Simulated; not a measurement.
# Single-point calculation of GaP

The run: single-point calculation of GaP (6 atoms in the cell). Method and program: DFT, PBE, plane waves, PAW, no spin polarisation.

The structure derives from a Materials Project entry.

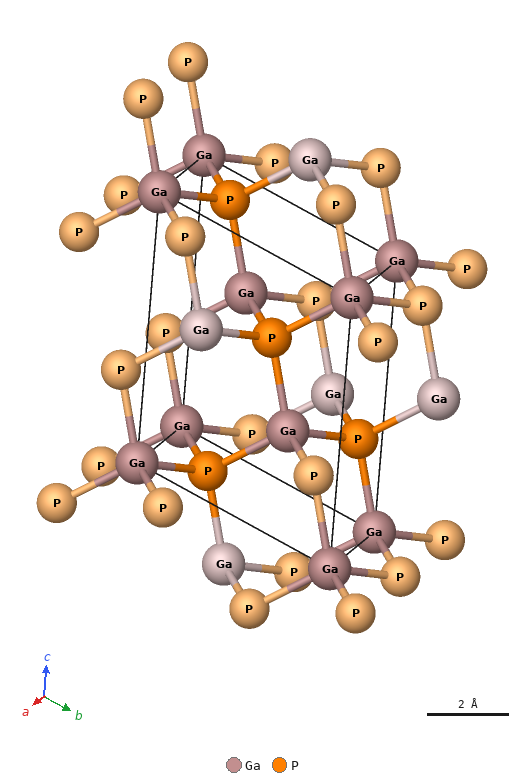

Figure 1. The structure as given in the input (ball-and-stick view of the cell of the calculation, seen slightly off an axis; neighbours outside the cell are drawn fainter).

## Results in brief

```json
{"quantity": "outcome", "value": "converged"}
{"quantity": "space group (tolerance 0.01 Å)", "value": "F-43m (216)"}
{"quantity": "electrons treated", "value": "54"}
{"quantity": "free energy", "value": "−13618.6847 eV"}
{"quantity": "Fermi energy", "value": "7.496 eV"}
{"quantity": "gap on the k-point mesh", "value": "1.58 eV"}
{"quantity": "pressure", "value": "0.01 GPa"}
{"quantity": "largest force (length of the vector)", "value": "under 0.001 eV/Å"}
{"quantity": "hardware", "value": "1 thread of Intel Xeon (Granite Rapids), 192 GiB of memory available, shared host"}
{"quantity": "wall time", "value": "23 s"}
{"quantity": "peak memory", "value": "0.72 GiB"}
```

## Remarks

Settings chosen away from the usual ones: basis.ecutwfc set to 550 eV (from 420).

## The input
```yaml
crystal:
  lattice:
    - [0.0, 2.753007344, -2.753007344]
    - [5.506014688, 0.0, 0.0]
    - [-2.753007344, -5.506014688, -2.753007344]
  atoms:
    - { symbol: Ga, position: [0.0, 0.0, 0.0] }
    - { symbol: Ga, position: [0.3333333333, 0.3333333333, 0.6666666667] }
    - { symbol: Ga, position: [0.6666666667, 0.6666666667, 0.3333333333] }
    - { symbol: P, position: [0.8333333333, 0.5833333333, 0.6666666667] }
    - { symbol: P, position: [0.1666666667, 0.9166666667, 0.3333333333] }
    - { symbol: P, position: [0.5, 0.25, 0.0] }
basis:
  ecutwfc: "550 eV"
kpoints:
  mp_grid: { grid: [8, 8, 8] }
hamiltonian:
  xc: pbe
scf:
  occupations: { method: gaussian, width: 0.02 }
output:
  forces: true
  eigenvalues: true
  stress: true
```

Run as:
```bash
dft run input.yaml --threads 1 --pin off --max-ram 2560MiB --backend cpu --events-out ev --progress --plain --runs-dir out
```

## Output
```
Engine: dft, x86_64-unknown-linux-gnu
Pseudopotentials: kind: paw
Pseudopotential: Ga, paw, valence charge 13, recommended cutoff 420 eV (normal), Ga.paw
Pseudopotential: P, paw, valence charge 5, recommended cutoff 420 eV (normal), P.paw
Functional definition: PBE
  parameter kappa = 0.804
  parameter beta = 0.06672455060314922
  exchange = pbe_x(kappa = kappa, mu = beta*pi^2/3)
  correlation = pbe_c(beta = beta)
Crystal: 6 atoms, lattice volume = 125.191 Å³
Basis set: ecut = 550 eV, 3683 PW (Γ), exchange–correlation on 60×90×108 points (8 copies of the dense FFT grid, shifted against one another)
Bands: 33, of which v1, the nominal top of the filled ones, is band 27 counted from 1 (26 counted from 0)
Symmetry: 12 space group operations
Space group: F-43m (ITA 216), of the structure as read, at distance tolerance 5.0e-5 Å
k-points: 95 of 512 (time reversal used)
Non-local potential: Ga, projectors of the file, l = 0: 2, l = 1: 2, l = 2: 3, l = 3: 1
Non-local potential: P, projectors of the file, l = 0: 2, l = 1: 2, l = 2: 2
PAW form: soft (Blöchl's): semilocal exchange-correlation on the pseudo side does not see the compensation charge
PAW one-centre angular grid: Ga, 590 points (default); XC on 64 Gauss nodes
PAW one-centre angular grid: P, 110 points (default); XC on 64 Gauss nodes
Initial density: superposition of atomic densities (neutral atoms: chi_scale 0, normalization atom), corrected by the library's trained network
Initial wavefunctions: pseudopotential atomic-orbital guess
Functional: x = pbe(κ = 0.804, μ = 0.2195149727645171), c = pbe(β = 0.06672455060314922)
SCF iter   1: F=—  HF=-13618.689861 eV  |F-HF|=—  |Δ(HF+E_count)|=         —  Δρ=1.63e-3  dr2=4.99e-3  ethr=1.77e-3  ⟨swp⟩=7.5  Hψ=14632  notcnv=0
preconditioner: auto → Resta (q_TF=auto, 2.372 Å⁻¹)  ε∞=4.1  [insulator: Δε(μ)=1.573 eV  Ē_g=13.803 eV  σ=0.020 eV  W_gap=1.00  n_scr=34 (ndim 8)  ℏωp=24.4 eV  f_vac=0.016  D(μ)=0.00/eV (n_scr^D=0)  ε∞_Penn≈4.1]
SCF iter   2: F=—  HF=-13618.684615 eV  |F-HF|=—  |Δ(HF+E_count)|=   5.25e-3  Δρ=9.02e-4  dr2=1.23e-3  ethr=9.24e-6  ⟨swp⟩=2.7  Hψ=7108  notcnv=0  defer=153
SCF iter   3: F=—  HF=-13618.684495 eV  |F-HF|=—  |Δ(HF+E_count)|=   1.20e-4  Δρ=4.53e-4  dr2=3.99e-4  ethr=2.28e-6  ⟨swp⟩=2.0  Hψ=5842  notcnv=0  defer=59
automatic band count: iteration 3 solves 32 bands in place of 33: the levels show a gap, and the empty bands left out lie too high to hold charge; the band table lists the bands solved (type scf.n_extra_bands for more)
SCF iter   4: F=—  HF=-13618.684614 eV  |F-HF|=—  |Δ(HF+E_count)|=   1.19e-4  Δρ=1.97e-4  dr2=6.22e-5  ethr=7.38e-7  ⟨swp⟩=2.1  Hψ=3795  notcnv=0  defer=59
SCF iter   5: F=—  HF=-13618.684658 eV  |F-HF|=—  |Δ(HF+E_count)|=   4.38e-5  Δρ=4.59e-5  dr2=2.84e-6  ethr=1.15e-7  ⟨swp⟩=2.0  Hψ=5546  notcnv=0  defer=59
SCF iter   6: F=-13618.684663 eV  HF=-13618.684663 eV  |F-HF|=1.68e-7  |Δ(HF+E_count)|=   4.92e-6  Δρ=8.00e-6  dr2=5.78e-8  ethr=1.85e-10  ⟨swp⟩=7.7  Hψ=16948  notcnv=0
SCF 1 converged in 6 iterations: F = -13618.684663 eV  dr2 = 5.78e-8
  greatest PAW one-centre occupation: 0.994 electrons in one spin orbital (limit 2), on the Ga atom at site 2 (counted from 0), in its partial waves of l = 2
SCF converged after 6 iterations
Free energy (F): -13618.684663 eV
Harris-Foulkes:  -13618.684663 eV  (|F-HF|=1.68e-7)
Internal energy: -13618.684663 eV  (E = F + TS)
E sigma→0 (E₀):  -13618.684663 eV
Fermi energy:    7.495531 eV
--- Per-component energies (eV) ---
  E_band       = -191.447851
  E_kinetic    = 555.855692
  E_local      = -6663.031834  (includes V_loc(G=0)·N_el)
  E_nonlocal   = 1377.530360
  E_hartree    = 3076.543154
  E_xc         = -390.855991
  E_vxc        = -355.125288  (∫ρ·V_xc dr)
  E_paw        = -7676.495664  (= ΣΔE_a)
  E_vpaw       = -1259.764558  (= ΣTr[D̂ρ^β])
  E_aug_tail   = 0.000013  (compensation charges beyond the density's cutoff)
  E_ewald      = -3898.230393
  E_smearing   = -0.000000  (= −TS)
  E_closure    = -0.000000  (closes the sum)
  Σ components = -13618.684663   (vs F -13618.684663, Δ=0.00e0)
--- Forces (eV/Å), atoms counted from 1 ---
  atom   1  Ga     0.00029417    -0.00000000    -0.00000000
  atom   2  Ga     0.00029417    -0.00000000    -0.00000000
  atom   3  Ga     0.00029417    -0.00000000    -0.00000000
  atom   4  P     -0.00029580     0.00000000    -0.00000000
  atom   5  P     -0.00029580     0.00000000    -0.00000000
  atom   6  P     -0.00029580     0.00000000    -0.00000000
  max |Σ_I F_I| component: 4.89e-6 eV/Å
--- Stress (GPa, compression-positive) ---
       -0.003486      -0.000000       0.000000
       -0.000000       0.010538      -0.006257
        0.000000      -0.006257       0.010538
  P = ⅓ Tr σ = 0.0059 GPa (0.059 kbar)
--- Band table (eV; the first three rows and the last of 95) ---
  k-point 0: bands = ["-7.8643", "-7.8643", "-7.7799", "-7.7798", "-7.7798", "-7.7448", "-7.7448", "-7.7347", "-7.7347", "-7.6987", "-7.6987", "-7.6892", "-7.6891", "-7.6828", "-7.6828", "-5.5614", "-2.9623", "-2.9623", "0.4908", "0.4908", "2.8231", "2.8231", "4.8375", "4.8375", "6.7055", "6.7055", "6.7057", "8.2852", "9.2251", "9.2251", "10.5987", "10.5988"]
  k-point 1: bands = ["-7.8719", "-7.8566", "-7.7839", "-7.7787", "-7.7779", "-7.7497", "-7.7417", "-7.7381", "-7.7288", "-7.7062", "-7.6921", "-7.6895", "-7.6889", "-7.6871", "-7.6780", "-5.5033", "-3.3105", "-2.7728", "0.2931", "0.8452", "2.9285", "3.0191", "4.5409", "5.1843", "6.0794", "6.5351", "6.6804", "8.7334", "8.9213", "9.5519", "10.6149", "10.6537"]
  k-point 2: bands = ["-7.8792", "-7.8481", "-7.7946", "-7.7755", "-7.7730", "-7.7533", "-7.7493", "-7.7307", "-7.7243", "-7.7128", "-7.6905", "-7.6903", "-7.6880", "-7.6875", "-7.6737", "-5.3314", "-3.7624", "-2.7189", "0.1823", "1.3876", "3.3307", "3.4449", "4.3155", "5.0192", "5.5528", "6.0692", "6.5986", "8.6839", "9.2486", "9.8165", "10.0780", "10.7218"]
  k-point 94: bands = ["-7.8689", "-7.8552", "-7.8552", "-7.7546", "-7.7546", "-7.7493", "-7.7493", "-7.7449", "-7.7254", "-7.7026", "-7.6881", "-7.6881", "-7.6826", "-7.6826", "-7.6812", "-3.4125", "-3.4125", "-2.6539", "0.2882", "0.3525", "0.3525", "3.2731", "3.4307", "4.3737", "4.3737", "5.2741", "5.2741", "9.4506", "9.4506", "11.0687", "11.0687", "11.4001"]
```

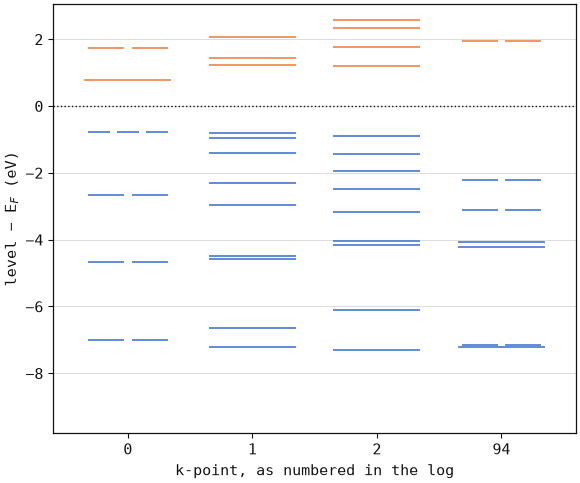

Figure 2. Kohn–Sham levels near the Fermi level (dotted) at the few k-points that the log prints; levels within 0.02 eV of each other stand side by side. Among these points the highest filled and lowest empty levels are 1.58 eV apart, which is the gap on the mesh.
